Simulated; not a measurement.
# C on the Zn site in ZnS: how the atoms around it move

C on the Zn site in ZnS, a crystal with space group F4̄3m: neutral, in a supercell of 54 atoms. The atoms were relaxed with r²SCAN.

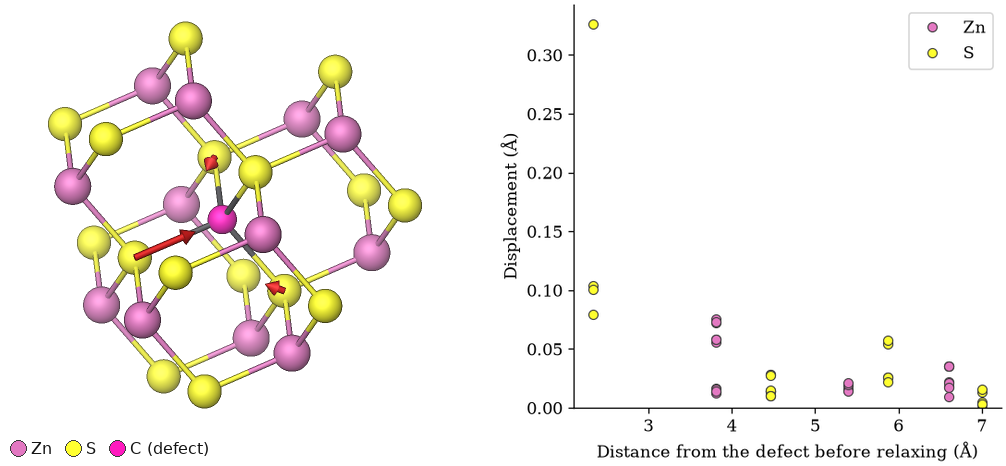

Left: the surroundings of the defect before relaxing, with arrows 5 times as long as the displacements. Right: how far each other atom moves.

The nearest neighbours of the C atom are four S. Their distance from it shrinks from 2.33 to 2.19 Å on average. They don't all do so alike: afterwards they lie between 2.02 and 2.27 Å away. The largest displacement of another atom is 0.33 Å; beyond 5.7 Å, half the shortest distance between a defect and its periodic image, no atom moves by more than 0.06 Å.

Measured cost: 2.5 min on 4 threads of Arm Neoverse V2, shared host (relaxation of atoms, r2SCAN, Zn26CS27, 54 atoms, k-mesh 1×1×1, cutoff 500 eV).
